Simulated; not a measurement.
# Run report: PbTe, elastic-constant calculation

- system: PbTe (Fm-3m, 2 atoms in the cell)
- method: DFT, PBEsol, PAW with the program's default frozen-core files, scalar-relativistic; elastic constants from stresses of strained cells, no spin polarisation

The structure derives from an entry of the Crystallography Open Database. It belongs to a series of runs on one base structure; here: elastic constants by PAW.

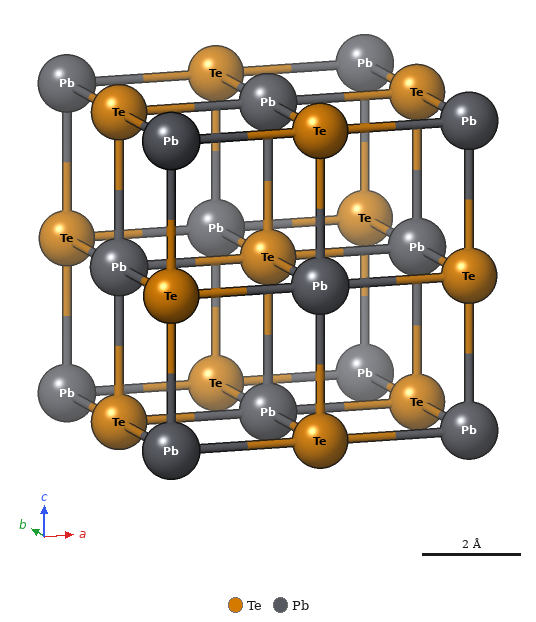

Figure 1. The input geometry (ball-and-stick view of the cell 4 times as large as that of the calculation, set on its symmetry axes, seen slightly off an axis). Near neighbours in the crystal (not all of them lie inside the picture): Te has 6 Pb at 3.22 Å; Pb has 6 Te at 3.22 Å.

Input:
```yaml
crystal:
  lattice:
    - [3.2213336667, 3.2213336667, 0.0]
    - [-3.2213336667, 3.2213336667, 0.0]
    - [0.0, 3.2213336667, 3.2213336667]
  atoms:
    - { symbol: Te, position: [0.5, 0.5, 0.0] }
    - { symbol: Pb, position: [0.0, 0.0, 0.0] }
kpoints:
  mp_grid: { grid: [6, 6, 6] }
scf:
  occupations: { method: fixed }
hamiltonian:
  xc: pbesol
  pseudopotentials: { kind: paw }
elastic:
  mode: relaxed_ion
  stencil: two_point
  amplitude: 0.005
```

Run on 1 thread of Intel Xeon (Sapphire Rapids), 64 GiB of memory available, shared host.

Run as:
```bash
dft run input.yaml --threads 1 --pin off --max-ram 3072MiB --backend cpu --events-out ev --progress --plain --runs-dir out
```

What the program printed:
```
Engine: dft, x86_64-unknown-linux-gnu
Pseudopotentials: kind: paw
Pseudopotential: Te, paw, valence charge 16, recommended cutoff 420 eV (normal), Te.paw
Pseudopotential: Pb, paw, valence charge 14, recommended cutoff 420 eV (normal), Pb.paw
Functional definition: PBEsol
  exchange = pbesol_x
  correlation = pbesol_c
Crystal: 2 atoms, lattice volume = 66.855 Å³
Basis set: ecut = 420 eV, 1291 PW (Γ), exchange–correlation on 64×64×64 points (8 copies of the dense FFT grid, shifted against one another)
Bands: 19, of which v1, the nominal top of the filled ones, is band 15 counted from 1 (14 counted from 0)
Symmetry: 48 space group operations
Space group: Fm-3m (ITA 225), of the structure as read, at distance tolerance 4.1e-5 Å
k-points: 16 of 216
Non-local potential: Te, projectors of the file, l = 0: 2, l = 1: 2, l = 2: 2, l = 3: 2
Non-local potential: Pb, projectors of the file, l = 0: 2, l = 1: 2, l = 2: 2, l = 3: 2
PAW form: soft (Blöchl's): semilocal exchange-correlation on the pseudo side does not see the compensation charge
PAW frozen core: Te, regenerated for the run's functional, and the local potential with it (the file was generated under x = pbe(κ = 0.804, μ = 0.2195149727645171), c = pbe(β = 0.06672455060314922))
PAW frozen core: Pb, regenerated for the run's functional, and the local potential with it (the file was generated under x = pbe(κ = 0.804, μ = 0.2195149727645171), c = pbe(β = 0.06672455060314922))
PAW one-centre angular grid: Te, 590 points (default); XC on 64 Gauss nodes
PAW one-centre angular grid: Pb, 590 points (default); XC on 64 Gauss nodes
Initial density: superposition of atomic densities (neutral atoms: chi_scale 0, normalization atom), corrected by the library's trained network
Initial wavefunctions: pseudopotential atomic-orbital guess
Functional: x = pbesol(κ = 0.804, μ = 0.12345679012345678), c = pbesol(β = 0.046)
SCF iter   1: F=—  HF=-18657.194405 eV  |F-HF|=—  |Δ(HF+E_count)|=         —  Δρ=2.10e-3  dr2=4.76e-3  ethr=1.77e-3  ⟨swp⟩=4.9  Hψ=1275  notcnv=0  defer=24
preconditioner: auto → none  [insulator: Δε(μ)=0.629 eV  Ē_g=14.675 eV  n_scr=14 (ndim 8)  ℏωp=20.3 eV  f_vac=0.013  ε∞_Penn≈2.9]
SCF iter   2: F=—  HF=-18657.190823 eV  |F-HF|=—  |Δ(HF+E_count)|=   3.58e-3  Δρ=8.54e-4  dr2=4.69e-4  ethr=1.59e-5  ⟨swp⟩=3.2  Hψ=675  notcnv=0  defer=26
SCF iter   3: F=—  HF=-18657.190766 eV  |F-HF|=—  |Δ(HF+E_count)|=   5.74e-5  Δρ=3.02e-4  dr2=5.44e-5  ethr=1.56e-6  ⟨swp⟩=2.2  Hψ=507  notcnv=0  defer=26
SCF iter   4: F=—  HF=-18657.190782 eV  |F-HF|=—  |Δ(HF+E_count)|=   1.63e-5  Δρ=1.18e-4  dr2=5.77e-6  ethr=1.81e-7  ⟨swp⟩=2.0  Hψ=372  notcnv=0  defer=15
SCF iter   5: F=—  HF=-18657.190791 eV  |F-HF|=—  |Δ(HF+E_count)|=   8.56e-6  Δρ=1.36e-5  dr2=1.31e-7  ethr=1.92e-8  ⟨swp⟩=2.6  Hψ=509  notcnv=0  defer=7
SCF iter   6: F=—  HF=-18657.190786 eV  |F-HF|=—  |Δ(HF+E_count)|=   4.12e-6  Δρ=2.52e-6  dr2=3.74e-9  ethr=4.37e-10  ⟨swp⟩=2.4  Hψ=536  notcnv=0  defer=5
SCF iter   7: F=—  HF=-18657.190786 eV  |F-HF|=—  |Δ(HF+E_count)|=   1.12e-9  Δρ=4.60e-7  dr2=8.34e-11  ethr=1.25e-11  ⟨swp⟩=2.0  Hψ=544  notcnv=0  defer=5
SCF iter   8: F=—  HF=-18657.190786 eV  |F-HF|=—  |Δ(HF+E_count)|=  5.09e-11  Δρ=2.48e-7  dr2=4.35e-11  ethr=2.78e-13 (applied; sched 1.00e-12)  ⟨swp⟩=2.0  Hψ=544  notcnv=0  defer=5
SCF iter   9: F=—  HF=-18657.190786 eV  |F-HF|=—  |Δ(HF+E_count)|=  2.91e-11  Δρ=3.29e-8  dr2=7.26e-13  ethr=1.45e-13 (applied; sched 1.00e-12)  ⟨swp⟩=2.0  Hψ=449  notcnv=0  defer=5
SCF iter  10: F=-18657.190786 eV  HF=-18657.190786 eV  |F-HF|=0.00e0  |Δ(HF+E_count)|=  3.64e-12  Δρ=2.61e-9  dr2=2.48e-15  ethr=1.00e-12  ⟨swp⟩=6.6  Hψ=1605  notcnv=0
SCF 1 converged in 10 iterations: F = -18657.190786 eV  dr2 = 2.48e-15
  greatest PAW one-centre occupation: 0.998 electrons in one spin orbital (limit 2), on the Te atom at site 0 (counted from 0), in its partial waves of l = 2
Crystal: 2 atoms, lattice volume = 66.521 Å³
Symmetry: 16 space group operations
k-points: 30 of 216
Initial density: handed on by an earlier stage of this run
Initial wavefunctions: those handed on with the density
iter 1 solved again at ethr=1.61e-7 eV; its pass at ethr=3.10e-3 eV (dr2=4.83e-5 eV) is discarded
SCF iter   1: F=—  HF=-18657.190094 eV  |F-HF|=—  |Δ(HF+E_count)|=         —  Δρ=1.82e-4  dr2=3.42e-5  ethr=1.61e-7  ⟨swp⟩=3.0  Hψ=3285  notcnv=0  defer=57
preconditioner: auto → none  [insulator: Δε(μ)=0.633 eV  Ē_g=14.704 eV  n_scr=14 (ndim 8)  ℏωp=20.4 eV  f_vac=0.009  ε∞_Penn≈2.9]
SCF iter   2: F=—  HF=-18657.190086 eV  |F-HF|=—  |Δ(HF+E_count)|=   8.17e-6  Δρ=7.06e-5  dr2=4.46e-6  ethr=1.14e-7  ⟨swp⟩=2.0  Hψ=660  notcnv=0  defer=42
SCF iter   3: F=—  HF=-18657.190082 eV  |F-HF|=—  |Δ(HF+E_count)|=   3.52e-6  Δρ=1.34e-5  dr2=1.54e-7  ethr=1.49e-8  ⟨swp⟩=2.0  Hψ=841  notcnv=0  defer=9
SCF iter   4: F=—  HF=-18657.190082 eV  |F-HF|=—  |Δ(HF+E_count)|=   5.60e-7  Δρ=5.24e-6  dr2=2.86e-8  ethr=5.13e-10  ⟨swp⟩=2.1  Hψ=1004  notcnv=0  defer=5
SCF iter   5: F=—  HF=-18657.190082 eV  |F-HF|=—  |Δ(HF+E_count)|=   2.44e-9  Δρ=1.84e-6  dr2=3.07e-9  ethr=9.54e-11  ⟨swp⟩=2.3  Hψ=754  notcnv=0  defer=5
SCF iter   6: F=—  HF=-18657.190082 eV  |F-HF|=—  |Δ(HF+E_count)|=  5.82e-11  Δρ=3.67e-7  dr2=1.16e-10  ethr=1.02e-11  ⟨swp⟩=2.1  Hψ=716  notcnv=0  defer=5
SCF iter   7: F=—  HF=-18657.190082 eV  |F-HF|=—  |Δ(HF+E_count)|=  7.28e-12  Δρ=5.51e-8  dr2=2.16e-12  ethr=3.85e-13 (applied; sched 1.00e-12)  ⟨swp⟩=2.0  Hψ=879  notcnv=0  defer=5
SCF iter   8: F=-18657.190082 eV  HF=-18657.190082 eV  |F-HF|=0.00e0  |Δ(HF+E_count)|=  3.64e-12  Δρ=6.69e-9  dr2=3.16e-14  ethr=1.00e-12  ⟨swp⟩=3.8  Hψ=2579  notcnv=0
SCF 2 converged in 8 iterations: F = -18657.190082 eV  dr2 = 3.16e-14
Crystal: 2 atoms, lattice volume = 67.190 Å³
Basis set: ecut = 420 eV, 1355 PW (Γ), exchange–correlation on 64×64×64 points (8 copies of the dense FFT grid, shifted against one another)
iter 1 solved again at ethr=5.01e-10 eV; its pass at ethr=3.10e-3 eV (dr2=1.50e-7 eV) is discarded
SCF iter   1: F=—  HF=-18657.190135 eV  |F-HF|=—  |Δ(HF+E_count)|=         —  Δρ=9.79e-5  dr2=1.52e-7  ethr=5.01e-10  ⟨swp⟩=2.7  Hψ=2845  notcnv=0  defer=31
preconditioner: auto → none  [insulator: Δε(μ)=0.655 eV  Ē_g=14.673 eV  n_scr=14 (ndim 8)  ℏωp=20.3 eV  f_vac=0.010  ε∞_Penn≈2.9]
SCF iter   2: F=—  HF=-18657.190161 eV  |F-HF|=—  |Δ(HF+E_count)|=   2.60e-5  Δρ=4.89e-5  dr2=3.60e-8  ethr=5.01e-10  ⟨swp⟩=1.8  Hψ=598  notcnv=0  defer=31
SCF iter   3: F=—  HF=-18657.190169 eV  |F-HF|=—  |Δ(HF+E_count)|=   8.30e-6  Δρ=4.62e-6  dr2=8.71e-9  ethr=1.20e-10  ⟨swp⟩=2.0  Hψ=672  notcnv=0  defer=31
SCF iter   4: F=—  HF=-18657.190169 eV  |F-HF|=—  |Δ(HF+E_count)|=   5.49e-8  Δρ=5.61e-7  dr2=2.81e-11  ethr=2.90e-11  ⟨swp⟩=2.3  Hψ=809  notcnv=0  defer=31
SCF iter   5: F=—  HF=-18657.190169 eV  |F-HF|=—  |Δ(HF+E_count)|=   1.00e-9  Δρ=3.46e-8  dr2=9.53e-13  ethr=9.36e-14 (applied; sched 1.00e-12)  ⟨swp⟩=2.1  Hψ=964  notcnv=0  defer=31
SCF iter   6: F=-18657.190169 eV  HF=-18657.190169 eV  |F-HF|=7.28e-12  |Δ(HF+E_count)|=  3.64e-12  Δρ=1.06e-8  dr2=4.70e-14  ethr=1.00e-12  ⟨swp⟩=5.0  Hψ=2178  notcnv=0
SCF 3 converged in 6 iterations: F = -18657.190169 eV  dr2 = 4.70e-14
Basis set: ecut = 420 eV, 1319 PW (Γ), exchange–correlation on 64×64×64 points (8 copies of the dense FFT grid, shifted against one another)
Symmetry: 8 space group operations
k-points: 46 of 216
iter 1 solved again at ethr=1.19e-7 eV; its pass at ethr=3.10e-3 eV (dr2=3.58e-5 eV) is discarded
SCF iter   1: F=—  HF=-18657.190697 eV  |F-HF|=—  |Δ(HF+E_count)|=         —  Δρ=9.48e-5  dr2=1.15e-5  ethr=1.19e-7  ⟨swp⟩=3.2  Hψ=4731  notcnv=0  defer=89
preconditioner: auto → none  [insulator: Δε(μ)=0.621 eV  Ē_g=14.688 eV  n_scr=14 (ndim 8)  ℏωp=20.3 eV  f_vac=0.010  ε∞_Penn≈2.9]
SCF iter   2: F=—  HF=-18657.190700 eV  |F-HF|=—  |Δ(HF+E_count)|=   3.68e-6  Δρ=3.86e-5  dr2=1.04e-6  ethr=3.85e-8  ⟨swp⟩=2.0  Hψ=1079  notcnv=0  defer=56
SCF iter   3: F=—  HF=-18657.190704 eV  |F-HF|=—  |Δ(HF+E_count)|=   3.30e-6  Δρ=1.07e-5  dr2=3.72e-8  ethr=3.46e-9  ⟨swp⟩=2.0  Hψ=1149  notcnv=0  defer=34
SCF iter   4: F=—  HF=-18657.190704 eV  |F-HF|=—  |Δ(HF+E_count)|=   1.59e-7  Δρ=1.17e-6  dr2=2.38e-9  ethr=1.24e-10  ⟨swp⟩=2.1  Hψ=1284  notcnv=0  defer=34
SCF iter   5: F=—  HF=-18657.190704 eV  |F-HF|=—  |Δ(HF+E_count)|=  8.22e-10  Δρ=2.78e-7  dr2=5.15e-11  ethr=7.92e-12  ⟨swp⟩=2.2  Hψ=1274  notcnv=0  defer=34
SCF iter   6: F=—  HF=-18657.190704 eV  |F-HF|=—  |Δ(HF+E_count)|=  3.64e-11  Δρ=7.83e-8  dr2=1.07e-12  ethr=1.72e-13 (applied; sched 1.00e-12)  ⟨swp⟩=2.2  Hψ=1286  notcnv=0  defer=34
SCF iter   7: F=-18657.190704 eV  HF=-18657.190704 eV  |F-HF|=1.46e-11  |Δ(HF+E_count)|=  2.18e-11  Δρ=1.81e-8  dr2=4.00e-14  ethr=1.00e-12  ⟨swp⟩=5.3  Hψ=3376  notcnv=0
SCF 4 converged in 7 iterations: F = -18657.190704 eV  dr2 = 4.00e-14
iter 1 solved again at ethr=1.13e-10 eV; its pass at ethr=3.10e-3 eV (dr2=3.40e-8 eV) is discarded
SCF iter   1: F=—  HF=-18657.190695 eV  |F-HF|=—  |Δ(HF+E_count)|=         —  Δρ=4.91e-5  dr2=3.36e-8  ethr=1.13e-10  ⟨swp⟩=2.9  Hψ=4538  notcnv=0  defer=49
SCF iter   2: F=—  HF=-18657.190702 eV  |F-HF|=—  |Δ(HF+E_count)|=   7.06e-6  Δρ=2.46e-5  dr2=8.41e-9  ethr=1.12e-10  ⟨swp⟩=1.0  Hψ=874  notcnv=0  defer=49
SCF iter   3: F=—  HF=-18657.190704 eV  |F-HF|=—  |Δ(HF+E_count)|=   2.11e-6  Δρ=2.42e-7  dr2=7.05e-11  ethr=2.80e-11  ⟨swp⟩=1.0  Hψ=874  notcnv=0  defer=49
SCF iter   4: F=—  HF=-18657.190704 eV  |F-HF|=—  |Δ(HF+E_count)|=  1.82e-11  Δρ=3.86e-8  dr2=1.22e-12  ethr=2.35e-13 (applied; sched 1.00e-12)  ⟨swp⟩=2.7  Hψ=1477  notcnv=0  defer=49
SCF iter   5: F=—  HF=-18657.190704 eV  |F-HF|=—  |Δ(HF+E_count)|=    0.00e0  Δρ=1.51e-8  dr2=1.31e-13  ethr=1.00e-12  ⟨swp⟩=5.4  Hψ=3331  notcnv=0
SCF iter   6: F=-18657.190704 eV  HF=-18657.190704 eV  |F-HF|=7.28e-12  |Δ(HF+E_count)|=  3.64e-12  Δρ=2.71e-9  dr2=3.12e-15  ethr=1.00e-12  ⟨swp⟩=4.0  Hψ=2766  notcnv=0
SCF 5 converged in 6 iterations: F = -18657.190704 eV  dr2 = 3.12e-15
SCF converged after 10 iterations
Free energy (F): -18657.190786 eV
Harris-Foulkes:  -18657.190786 eV  (|F-HF|=0.00e0)
Internal energy: -18657.190786 eV  (E = F + TS)
E sigma→0 (E₀):  -18657.190786 eV
Fermi energy:    8.680741 eV
--- Per-component energies (eV) ---
  E_band       = -316.749955
  E_kinetic    = 468.858634
  E_local      = -2375.627985  (includes V_loc(G=0)·N_el)
  E_nonlocal   = 44.295612
  E_hartree    = 1248.250568
  E_xc         = -342.870357
  E_vxc        = -237.422214  (∫ρ·V_xc dr)
  E_paw        = -14839.054040  (= ΣΔE_a)
  E_vpaw       = -713.354976  (= ΣTr[D̂ρ^β])
  E_aug_tail   = -0.000162  (compensation charges beyond the density's cutoff)
  E_ewald      = -2861.479988
  E_core_change = 0.436932  (= ΣΔE_core)
  E_smearing   = -0.000000  (= −TS)
  E_closure    = 0.000000  (closes the sum)
  Σ components = -18657.190786   (vs F -18657.190786, Δ=0.00e0)
--- Forces (eV/Å), atoms counted from 1 ---
  atom   1  Te     0.00000000     0.00000000     0.00000000
  atom   2  Pb    -0.00000000     0.00000000    -0.00000000
  max |Σ_I F_I| component: 1.17e-30 eV/Å
--- Stress (GPa, compression-positive) ---
        0.015081       0.000000      -0.000000
       -0.000000       0.015081      -0.000000
       -0.000000      -0.000000       0.015081
  P = ⅓ Tr σ = 0.0151 GPa (0.151 kbar)
--- Band table (eV; the first three rows and the last of 16) ---
  k-point 0: bands = ["-27.4608", "-27.4608", "-27.4547", "-27.4547", "-27.4547", "-7.9830", "-7.9830", "-7.9717", "-7.9717", "-7.9717", "-3.4350", "3.0872", "7.3070", "7.3070", "7.3070", "12.7445", "12.7445", "12.7445", "14.4375"]
  k-point 1: bands = ["-27.4608", "-27.4607", "-27.4547", "-27.4544", "-27.4544", "-7.9958", "-7.9801", "-7.9744", "-7.9654", "-7.9654", "-3.1162", "2.3043", "6.8653", "6.8653", "8.3317", "10.3836", "12.8652", "12.8652", "13.2262"]
  k-point 2: bands = ["-27.4609", "-27.4605", "-27.4549", "-27.4540", "-27.4540", "-8.0301", "-7.9797", "-7.9742", "-7.9517", "-7.9517", "-2.2879", "1.4890", "5.7231", "6.1350", "6.1350", "12.2025", "12.9865", "13.6028", "13.6028"]
  k-point 15: bands = ["-27.4608", "-27.4605", "-27.4543", "-27.4543", "-27.4539", "-8.0231", "-7.9889", "-7.9645", "-7.9619", "-7.9481", "-1.6732", "0.4696", "5.2886", "5.4058", "8.2602", "10.1222", "13.1995", "13.5181", "15.2152"]
--- Elastic constants: 2 strain directions × 2 members + reference (group order 48) ---
  dense FFT box of the reference and of every strained cell: 32×32×32
  strains applied: 11, 23; error gains: componentwise 1.00 (the most a stress slope's error grows in a printed constant), spectral 1.73 (1 for all six strains in a standard setting)
  C = ∂σ_k/∂η_j (tension-positive GPa; Voigt order 11 22 33 23 13 12):
       125.604      5.028      5.028      0.000      0.000     -0.000
         5.028    125.604      5.028      0.000      0.000     -0.000
         5.028      5.028    125.604      0.000      0.000     -0.000
        -0.000      0.000      0.000     14.725     -0.000     -0.000
        -0.000     -0.000      0.000      0.000     14.725      0.000
        -0.000     -0.000     -0.000      0.000      0.000     14.725
  reference stress σ⁰ (GPa):     -0.015     -0.015     -0.015      0.000      0.000      0.000
  C* (energy form; C + prestress term) asymmetry max|C*_kj − C*_jk| = 1.776e-15 GPa — a small one proves nothing (zero by symmetry where the batch's group is 432, −43m or m−3m); a large one is finite-difference/SCF noise where every solve meets its electron count
  moduli (Voigt/Reuss/Hill, GPa): K = 45.22/45.22/45.22   G = 32.95/21.10/27.03   E = 67.61   ν = 0.251
  mechanically stable: yes (min eigenvalue of sym C = 14.72 GPa)
  strain η (Voigt 11):  stress-route row diagonal C_11 = 125.60 GPa, energy-path curvature d²(F+E_count+ΔE)/dδ²/Ω₀ = 125.59 GPa
         δ    σ_11 (GPa)             F (eV)   n_scf  n_hpsi   n_pw
    -5.000e-3      -0.6637      -18657.1900818       8   11260   1313   relax 0 steps, max|allowed force component| 1.38e-30 eV/Å
     5.000e-3       0.5923      -18657.1901693       6    8606   1355   relax 0 steps, max|allowed force component| 1.58e-30 eV/Å
  strain η (Voigt 23):  stress-route row diagonal C_44 = 14.72 GPa, energy-path curvature d²(F+E_count+ΔE)/dδ²/Ω₀ = 14.75 GPa
         δ    σ_23 (GPa)             F (eV)   n_scf  n_hpsi   n_pw
    -5.000e-3      -0.0736      -18657.1907037       7   15011   1319   relax 0 steps, max|allowed force component| 4.40e-30 eV/Å
     5.000e-3       0.0736      -18657.1907037       6   14696   1319   relax 0 steps, max|allowed force component| 2.25e-29 eV/Å
```

File elastic.tsv:
```
# convention: tension-positive GPa; Voigt order 11 22 33 23 13 12; engineering shear strains; stresses and constants hold the Pulay correction, whose part of sigma0, of c and of each member's stress the lines and columns named pulay_correction_..._gpa give (of
# sigma0_gpa = -1.5080791102e-2 -1.5080791102e-2 -1.5080791102e-2 1.1580555915e-16 5.7902779576e-17 5.2112501619e-17
# pulay_correction_sigma0_gpa = -2.2088179324e-2 -2.2088179324e-2 -2.2088179324e-2 -7.0682103975e-22 -1.7670525994e-21 7.0682103975e-22
# c_energy_asymmetry_gpa = 1.7763568394e-15
# group_order = 48
# error_gain_componentwise = 1.0000000000e0	error_gain_spectral = 1.7320508076e0
# k_voigt_gpa = 4.5219884860e1	k_reuss_gpa = 4.5219884860e1	k_hill_gpa = 4.5219884860e1
# g_voigt_gpa = 3.2950286893e1	g_reuss_gpa = 2.1104989609e1	g_hill_gpa = 2.7027638251e1
# youngs_gpa = 6.7612411617e1	poisson = 2.5080132768e-1
# min_eigenvalue_gpa = 1.4724870963e1	stable = true
# k	c_k1_gpa	c_k2_gpa	c_k3_gpa	c_k4_gpa	c_k5_gpa	c_k6_gpa	c_energy_k1_gpa	c_energy_k2_gpa	c_energy_k3_gpa	c_energy_k4_gpa	c_energy_k5_gpa	c_energy_k6_gpa	pulay_correction_c_k1_gpa	pulay_correction_c_k2_gpa	pulay_correction_c_k3_gpa	pulay_correction_c_k4_gpa	pu
```

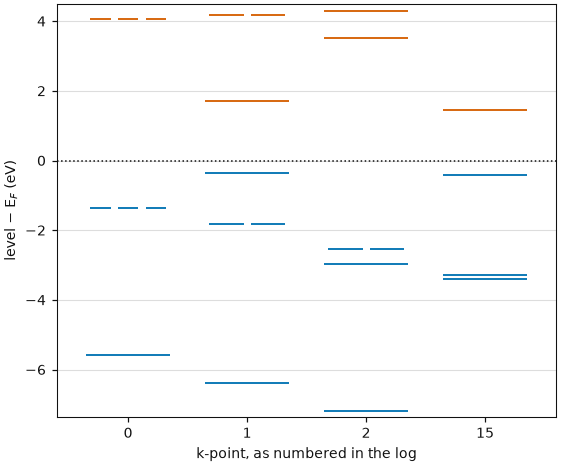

Figure 2. Kohn–Sham levels near the Fermi level (dotted) at the few k-points that the log prints; levels within 0.02 eV of each other stand side by side. Among these points the highest filled and lowest empty levels are 1.79 eV apart; the gap on the full mesh, 0.65 eV, has an edge at a point that isn't printed.

Key numbers:

```csv
quantity,value
outcome,converged
space group (tolerance 0.01 Å),Fm-3m (225)
electrons treated,30
free energy,−18657.1908 eV
Fermi energy,8.681 eV
gap on the k-point mesh,0.65 eV
pressure,0.02 GPa
largest force (length of the vector),under 0.001 eV/Å
wall time,10 s
peak memory,0.42 GiB
```

Spin–orbit coupling is left out, which matters for Pb.
